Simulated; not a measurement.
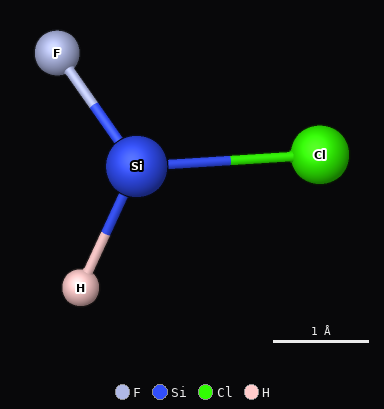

**Figure 1.** The structure (ball-and-stick view, seen at a tilt). Bond lengths as drawn: Cl–Si 2.04 Å, F–Si 1.60 Å and H–Si 1.49 Å.

Run report: SiHClF, single-point calculation

SiHClF, multiplicity 2, SMILES F[SiH]Cl, computed with UKS wB97M-V/def2-TZVPP.

The geometry is a minimum found at another level. The geometry comes from this level: PBE0-D4/def2-TZVP.

## The program's output
```
Functional definition: wB97M-V
  name "wB97M-V"
  cite "Mardirossian & Head-Gordon, J. Chem. Phys. 144, 214110 (2016) doi:10.1063/1.4952647"
  cite "Becke, J. Chem. Phys. 107, 8554 (1997) doi:10.1063/1.475007"
  cite "Vydrov & Van Voorhis, J. Chem. Phys. 133, 244103 (2010) doi:10.1063/1.3521275"
  # Of w^i u^j: cxij and so on, Table III.
  parameter omega = 0.3/bohr
  parameter cx = 0.15
  parameter cx01 = 1.007
  parameter cx10 = 0.259
  parameter css00 = 0.443
  parameter css04 = -1.437
  parameter css10 = -4.535
  parameter css20 = -3.390
  parameter css43 = 4.278
  parameter cos00 = 1.000
  parameter cos10 = 1.358
  parameter cos20 = 2.924
  parameter cos21 = -8.812
  parameter cos60 = -1.390
  parameter cos61 = 9.142
  parameter b = 6.0
  parameter c = 0.01
  gx(w, u) = 1 - cx + cx01*u + cx10*w
  gss(w, u) = css00 + css04*u^4 + css10*w + css20*w^2 + css43*w^4*u^3
  gos(w, u) = cos00 + cos10*w + (cos20 + cos21*u)*w^2 + (cos60 + cos61*u)*w^6
  exchange = spin_sum(e_x_unif_sr(omega)*gx(b97_w, b97_u_x)) + cx*exact_x_sr(omega) + exact_x_lr(omega)
  correlation = spin_sum(e_c_pw_mod_same_spin*gss(b97_w, b97_u_same))
      + integral(e_c_pw_mod_opposite_spin*gos(b97_w_opposite, b97_u_opposite)) + vv10(b, c)
816 factors; their error is unknown
140 factors; integrals over basis functions are off by at most 4.1e-5 eV
mean field evaluation 1: about -23133.2933 eV, gradient 2.2e1 eV
mean field evaluation 2: about -23133.0003 eV, gradient 2.8e1 eV
mean field evaluation 4: about -23134.9827 eV, gradient 9.0e-1 eV
mean field evaluation 8: about -23135.0191 eV, gradient 2.8e-2 eV
mean field evaluation 16: about -23135.0191 eV, gradient 6.1e-5 eV
mean field -23135.01913925 eV, -850.1962718882 hartree, gradient 6.1e-5 eV, S^2 0.751388; 0 other end points of the search recorded, 0 dependent functions left out
reference -23135.01917510 eV, -850.1962732057 hartree; 21, 20 occupied and 108, 109 virtual orbitals, 816 factors
Total energy: -23135.01917510 eV, -850.1962732057 hartree
```

This output came from the following input.

## Input file
```yaml
crystal:
  periodic: [false, false, false]
  atoms:
    - {symbol: F, position_ang: [-1.027828, -0.370258, 1.082681]}
    - {symbol: Si, position_ang: [-0.251690, -0.252407, -0.306222]}
    - {symbol: Cl, position_ang: [1.745999, -0.508212, 0.042431]}
    - {symbol: H, position_ang: [-0.466482, 1.130877, -0.818890]}
basis:
  gaussian: {orbitals: def2-TZVPP}
magnetization: {spin_polarized: true, initial_magnetization: 1}
hamiltonian: {xc: {name: wB97M-V}}
```

Launched with:
```bash
dft run in.yaml --threads 2 --pin off --events-out ev --progress --plain --max-ram 4352MiB
```

## Summary

| quantity | value |
| --- | --- |
| outcome | converged |
| total energy | −23135.0192 eV |
| ⟨S²⟩ | 0.751 |
| SCF solution under orbital rotations | stable |
| hardware | 2 threads of Arm Neoverse V2, 95 GiB of memory available, shared host |
| wall time | 6.5 s (CPU time 12 s) |
| peak memory | 0.38 GiB |
